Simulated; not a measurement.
**Energy of Re along an even scaling of the cell**

System: Re (2 atoms in the cell).
Method: Kohn-Sham DFT of a periodic cell, LDA, JTH PAW LDA, no spin polarisation (unnamed code).

The 6 runs differ only in the geometry, by an even scaling of the cell at fixed fractional positions. The structure derives from an entry of the Crystallography Open Database.

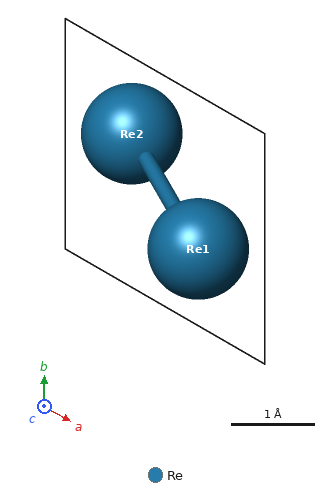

Figure 1. The structure of run 4 (ball-and-stick view of the cell of the calculation, along the c axis; atoms are numbered from 1 in the order of the input).

**Input of run 4**
```yaml
crystal:
  lattice:
    - [2.7790839766, 0.0, 0.0]
    - [-1.3895419883, 2.406757323, 0.0]
    - [0.0, 0.0, 4.4877253638]
  atoms:
    - { symbol: Re, position: [0.6666666667, 0.3333333333, 0.75] }
    - { symbol: Re, position: [0.3333333333, 0.6666666667, 0.25] }
hamiltonian:
  xc: lda
  pseudopotentials: { kind: paw, xc_functional: lda, accuracy: standard }
kpoints:
  mp_grid: { grid: [11, 11, 6] }
scf:
  occupations: { method: fermi_dirac, width: 0.05 }
output:
  forces: true
  stress: true
  eigenvalues: true
```

Command:
```bash
dft run input.yaml --threads 2 --pin off --max-ram 5120MiB --backend cpu --events-out ev --progress --plain --runs-dir out
```

Lattice vectors (Å) and fractional positions of run 4:
```
   2.779084    0.000000    0.000000
  -1.389542    2.406757    0.000000
   0.000000    0.000000    4.487725
Re  0.666667  0.333333  0.750000
Re  0.333333  0.666667  0.250000
```

Run 3 differs from it as follows:
```diff
-    - [2.7790839766, 0.0, 0.0]
-    - [-1.3895419883, 2.406757323, 0.0]
-    - [0.0, 0.0, 4.4877253638]
+    - [2.7608, 0.0, 0.0]
+    - [-1.3804, 2.3909229348, 0.0]
+    - [0.0, 0.0, 4.4582]
```

**Results, with one run withheld**

```tsv
run	volume per atom (Å³)	free energy per atom, from the lowest run given (meV)	pressure (GPa)
1	14.125	2.98	5.93
2	14.420	0.00	−2.53
3	14.714	?	?
4	15.008	36.67	−16.90
5	15.303	73.40	−22.97
6	15.597	120.66	−28.39
```

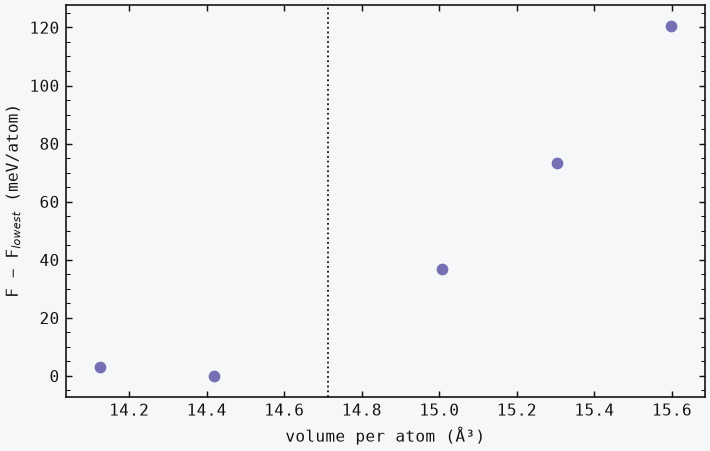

Figure 2. Free energy per atom of the runs given; the dotted line marks run 3.

Fit the runs given and predict run 3.

A cubic polynomial in V^(−2/3) (the Birch–Murnaghan form), fitted to the 5 runs given, misses them by at most 0.03 meV per atom. With x = V^(−2/3) − 0.16534 Å⁻², it reads F = 23.777 − 11701 x + 1.3902e+06 x² + 1.6382e+06 x³ (meV per atom). At run 3 it gives 11.76 meV per atom, and the run itself gives 11.74. The slope of the fit gives a pressure −dF/dV of −10.11 GPa there, and the run prints −10.12 GPa. The fit has its minimum at 14.328 Å³ per atom, where V d²F/dV² gives 403 GPa. Cell shape and fractional positions are held, so this is the stiffness under even scaling; the relaxed bulk modulus wasn't computed.

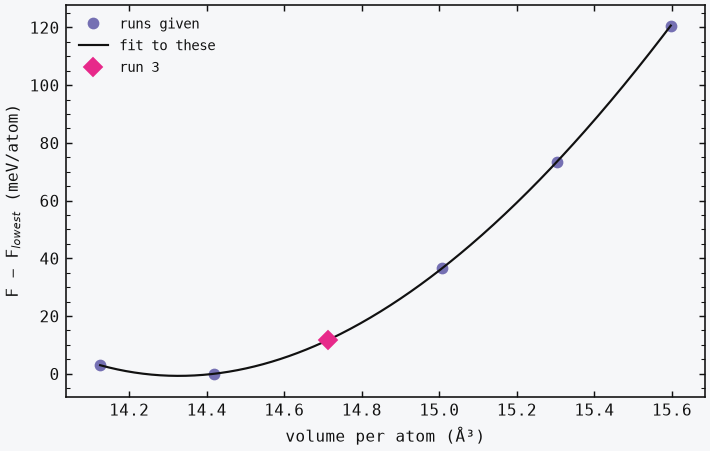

Figure 3. The fit and the withheld run.

**Output, shortened to warnings, some set-up lines, iterations and results (run 3)**
```
Warning: [file] the checks of this Re dataset prove no rule for summing its radial tables, as where they were carried onto another mesh than they were made on, and Gregory's rule is taken, under which a leading mesh point left out moves its sums only by what lay on the interval it spanned. That does not make them correct, and they differ from Quantum ESPRESSO's on this file; a re-export a …
Basis set: ecut = 1290 eV, 3045 PW (Γ)
Symmetry: 24 space group operations
k-points: 64 of 726
Initial density: superposition of atomic densities (chi_scale 0.1, normalization cell)
[...]
SCF iter   1: F=—  HF=-21129.562245 eV  |F-HF|=—  |Δ(HF+E_count)|=         —  Δρ=6.80e-2  dr2=1.27e0  ethr=3.10e-3  ⟨swp⟩=6.3  Hψ=6354  notcnv=0
SCF iter   2: F=—  HF=-21129.270711 eV  |F-HF|=—  |Δ(HF+E_count)|=   2.92e-1  Δρ=3.99e-2  dr2=4.44e-1  ethr=3.10e-3  ⟨swp⟩=2.0  Hψ=1954  notcnv=0
SCF iter   3: F=—  HF=-21129.101938 eV  |F-HF|=—  |Δ(HF+E_count)|=   1.69e-1  Δρ=7.15e-3  dr2=9.50e-3  ethr=1.48e-3  ⟨swp⟩=3.0  Hψ=2437  notcnv=0
SCF iter   4: F=—  HF=-21129.103807 eV  |F-HF|=—  |Δ(HF+E_count)|=   1.87e-3  Δρ=8.37e-4  dr2=1.55e-4  ethr=3.17e-5  ⟨swp⟩=2.0  Hψ=2454  notcnv=0
SCF iter   5: F=—  HF=-21129.103754 eV  |F-HF|=—  |Δ(HF+E_count)|=   5.26e-5  Δρ=1.00e-4  dr2=2.10e-6  ethr=5.17e-7  ⟨swp⟩=2.0  Hψ=2185  notcnv=0
SCF iter   6: F=—  HF=-21129.103761 eV  |F-HF|=—  |Δ(HF+E_count)|=   6.80e-6  Δρ=1.92e-5  dr2=8.65e-8  ethr=3.33e-10  ⟨swp⟩=6.1  Hψ=6147  notcnv=0
SCF iter   7: F=-21129.103761 eV  HF=-21129.103761 eV  |F-HF|=8.00e-11  |Δ(HF+E_count)|=   3.34e-8  Δρ=1.48e-6  dr2=3.26e-10  ethr=2.88e-10  ⟨swp⟩=2.2  Hψ=4545  notcnv=0
SCF 1 converged in 7 iterations: F = -21129.103761 eV  dr2 = 3.26e-10
SCF converged after 7 iterations
Free energy (F): -21129.103761 eV
Harris-Foulkes:  -21129.103761 eV  (|F-HF|=8.00e-11)
Internal energy: -21129.090374 eV  (E = F + TS)
E sigma→0 (E₀):  -21129.097067 eV
Entropy (-TS):   -0.013387 eV (-6.694 meV/atom)
Fermi energy:    23.203198 eV
--- Per-component energies (eV) ---
  E_band       = -167.491669
  E_kinetic    = 1003.636240
  E_local      = -1288.546741  (includes V_loc(G=0)·N_el)
  E_nonlocal   = -42.468801
  E_hartree    = 603.472412
  E_xc         = -760.557230
  E_vxc        = -686.296669  (∫ρ·V_xc dr)
  E_paw        = -16826.031048  (= ΣΔE_a)
  E_vpaw       = -360.760884  (= ΣTr[D̂ρ^β])
  E_aug_tail   = -0.000004  (compensation charges beyond the density's cutoff)
  E_ewald      = -3818.595200
  E_smearing   = -0.013387  (= −TS)
  E_closure    = 0.000000  (closes the sum)
  Σ components = -21129.103761   (vs F -21129.103761, Δ=0.00e0)
--- Forces (eV/Å), atoms counted from 1 ---
  atom   1  Re    -0.00000000    -0.00000000    -0.00000000
  atom   2  Re    -0.00000000     0.00000000     0.00000000
  max |Σ_I F_I| component: 4.63e-17 eV/Å
--- Stress (GPa, compression-positive) ---
      -10.010892       0.000000       0.000000
        0.000000     -10.010892      -0.000000
        0.000000      -0.000000     -10.326982
  P = ⅓ Tr σ = -10.1163 GPa (-101.163 kbar)
```

Notes: Spin–orbit coupling is left out, which matters for Re.

Time and hardware: 6 timed runs behind this (LDA single point; inputs of 2 atoms) took 3.6 to 4 s of wall time each (median 3.9 s), on 2 threads of Arm Neoverse V1. The hosts were shared with other jobs. The unnamed code was a development build.
